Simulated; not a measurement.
# Band structure of RbLuS₂

RbLuS₂, trigonal, space group R3̄m (No. 166), with a = 3.991 Å and c = 22.838 Å. The bands below were taken from an r²SCAN calculation by the program (a plane-wave cutoff of 500 eV and 9 × 9 × 9 k-points). Dots are the computed points. Zero is the top of the valence band.

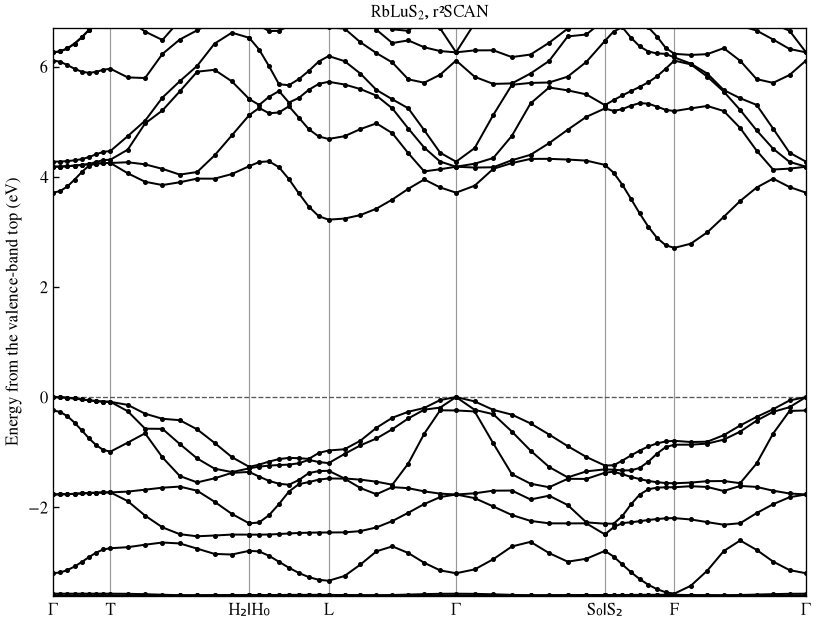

On the lines shown, the highest filled state is at Γ, the lowest empty one at F. That makes an indirect gap of 2.71 eV. Vertical transitions start at 3.50 eV, at F.

| point | highest filled (eV) | lowest empty (eV) | difference (eV) |
| --- | --- | --- | --- |
| Γ | 0.00 | 3.71 | 3.71 |
| T | −0.09 | 4.25 | 4.34 |
| H₂ | −1.27 | 4.19 | 5.46 |
| H₀ | −1.27 | 4.19 | 5.46 |
| L | −0.97 | 3.22 | 4.19 |
| S₀ | −1.24 | 4.21 | 5.46 |
| S₂ | −1.24 | 4.21 | 5.46 |
| F | −0.79 | 2.71 | 3.50 |

Wall times of the underlying runs (r2SCAN, RbLuS2, 4 atoms, k-mesh 9×9×9, cutoff 500 eV), all on 2 threads of Intel Xeon Platinum 8259CL at 2.50GHz (Skylake/Cascade Lake), shared host:

| run | dense mesh | wall time |
| --- | --- | --- |
| SCF | – | 20 s |
| SCF, dense-mesh levels and bands, from a saved state | 18×18×18 | 68 s |
